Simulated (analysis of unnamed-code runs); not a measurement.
# Gap states of Al_Cu in a monolayer of Cu₂SO₄

Al on a Cu site (Al_Cu) in a single layer of Cu₂SO₄, cut from the Fddd crystal, in a cell of 42 atoms before the defect (PBEsol). Dots mark filled levels, two electrons each.

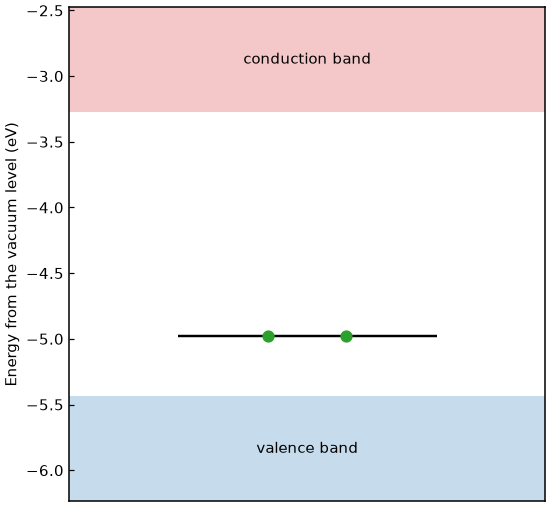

The host's gap runs from 5.44 to 3.28 eV below the vacuum, so it is 2.16 eV wide. PBEsol makes the gap too small as a rule. More than 0.15 eV from its edges the defect has one filled level, 0.46 eV above the valence edge, and no empty one. The neutral defect costs −0.69 eV if Cu and Al are exchanged with the pure elements, which is one end of the range of conditions. One more level (one empty) lies closer to the band edges and is left out, since in such a cell it can't be told from the host's. The layer was cut from the bulk crystal; whether it can stand alone isn't tested. These are one-particle levels of the neutral defect at the zone centre; they show where charge could go, not at which Fermi level the charge changes.

Values given without a source come from calculations.

Measured cost of this study's runs, whether or not they are used above (PBEsol, cutoff 420 eV), all on 4 threads of Arm Neoverse V2, shared host:

| run | formula | atoms | k-mesh | wall time |
| --- | --- | --- | --- | --- |
| cell relaxation | Cu2SO4 | 7 | 8×8×1 | 79 s |
| SCF | Cu2SO4 | 42 | 2×1×1 | 16 s |
| relaxation of atoms | Cu2SO4 | 42 | 2×1×1 | 2.5 min |
| SCF and bands | Cu2SO4 | 7 | 4×3×1 | 26 s |
| relaxation of atoms | AlCu11S6O24 | 42 | 2×1×1 | 4.6 min |
| SCF and DOS | AlCu11S6O24 | 42 | 2×1×1 | 96 s |
